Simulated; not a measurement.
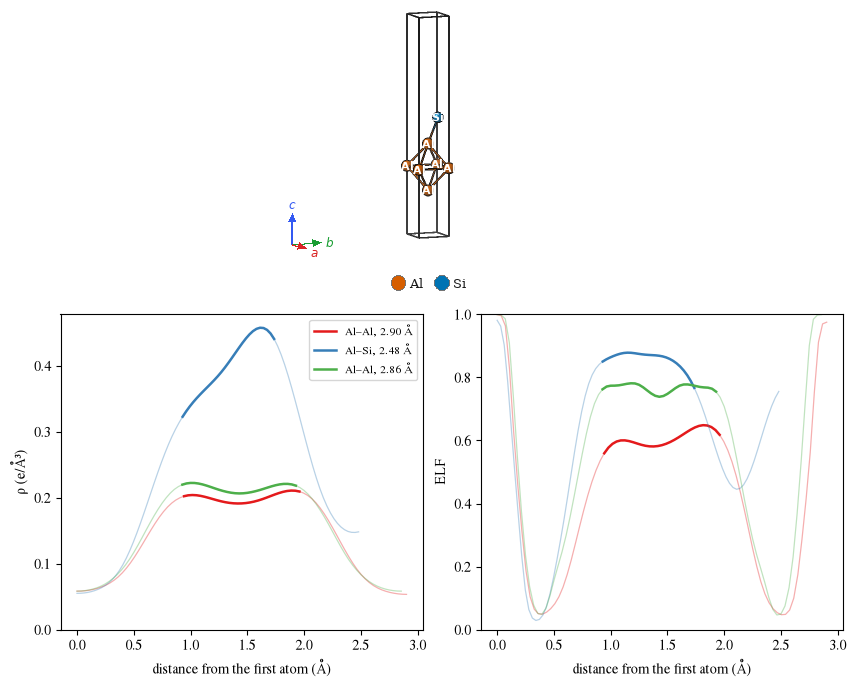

Figure 1: Al3Si (slab). Valence charge density (pseudo) and ELF along straight lines between neighbouring atoms. Thin, pale parts lie inside the atomic spheres. The structure is drawn too.

A point of a scan over the structure, not its minimum; not relaxed (largest force 0.4 eV/Å); computed without spin polarisation; PAW files of the earlier set (soft_1).

All numbers below come from DFT PBE, scalar-relativistic, plane waves, PAW.

Core electrons are frozen (PAW), and the valence fields are smoothed inside the atomic spheres.

**Compare the contacts.**

Al–Al (2.90 Å): ρ at the midpoint is about 0.19 e/Å³; the ELF peaks at about 0.65 between the atoms.
Al–Si (2.48 Å): the density is about 0.38 e/Å³ at the midpoint; the ELF peaks at about 0.90 between the atoms.
Al–Al (2.86 Å): ρ at the midpoint is about 0.21 e/Å³; the ELF peaks at about 0.80 between the atoms.

Cost: the PBE relaxation behind this (4 atoms in its input) took 8.8 s of wall time on one thread of Intel Xeon Platinum 8488C (Sapphire Rapids), with a peak memory of 0.42 GiB. The host was shared, and the program was a development build.
